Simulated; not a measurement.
# Which axis? Three views of Ta₂C

Ta₂C, trigonal, space group P3̄m1 (No. 164); a = 3.076 Å and c = 4.890 Å. The picture shows the structure after relaxing cell and atoms with LDA.

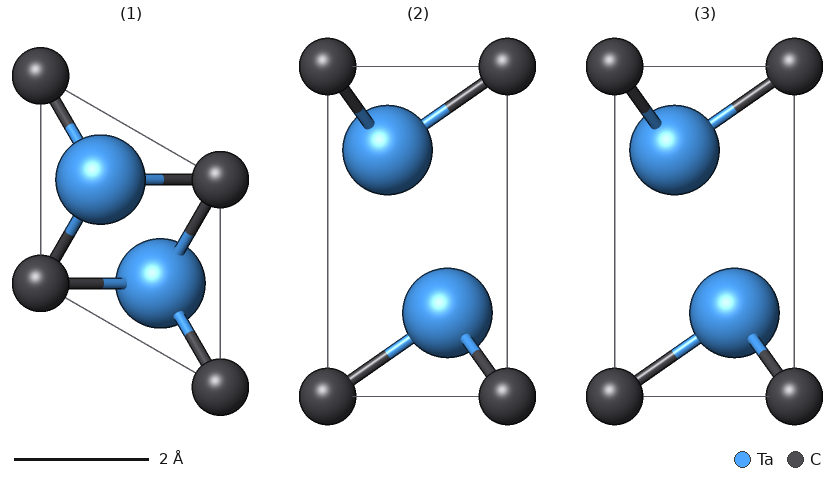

## Questions

1. Which panel looks down c?

## Answers

1. Panel (1). Down c the outline of a hexagonal cell is a rhombus with angles of 60° and 120°, 3.08 Å on a side. The other two show rectangles of 2.66 by 4.89 Å, since a and b make an angle of 120° and so one of them is seen foreshortened.

Atoms that lie behind one another merge in such a view: the 10 balls drawn show at 6 places down a, 6 places down b and 6 places down c.

Measured cost: 21 s on 4 threads of Arm Neoverse V1, shared host (cell relaxation, LDA, Ta2C, 3 atoms, k-mesh 15×15×8, cutoff 420 eV).
